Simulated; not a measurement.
# EuF₂: crystal structure

EuF₂ in the cubic space group Fm3̄m, with a = 5.761 Å. This is the relaxed structure, by PBEsol.

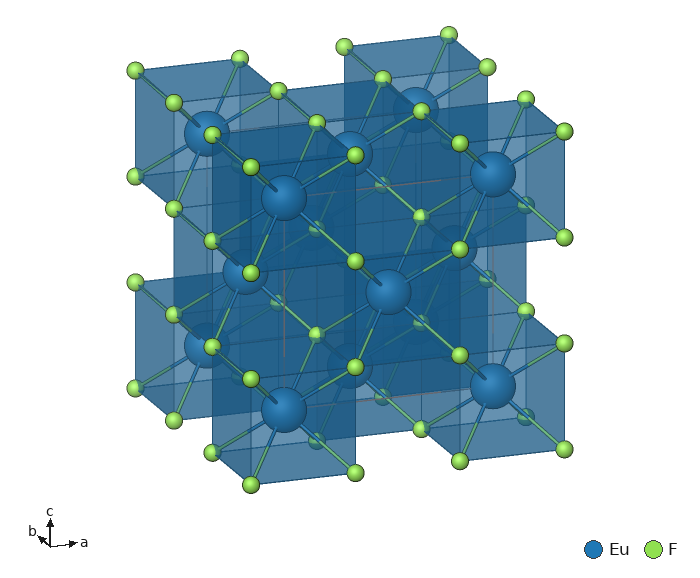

The Eu atoms sit inside the shaded polyhedra. The frame is the conventional cell. Atoms beyond the cell are drawn where they complete the neighbours of those inside.

Around each Eu lie eight F, at the corners of a regular cube, 2.49 Å away. The EuF₈ cubes share edges with one another. Each F is bound to four Eu. Taken together, the bonds run through the whole crystal in three dimensions.

With 4 formula units in a cell of 191.2 Å³ the density is 6.60 g/cm³.

The run (cell relaxation, PBEsol, spin-polarised, EuF2, 3 atoms, k-mesh 12×12×12, cutoff 420 eV) took 60 s on 1 thread of Arm Neoverse V1, shared host.
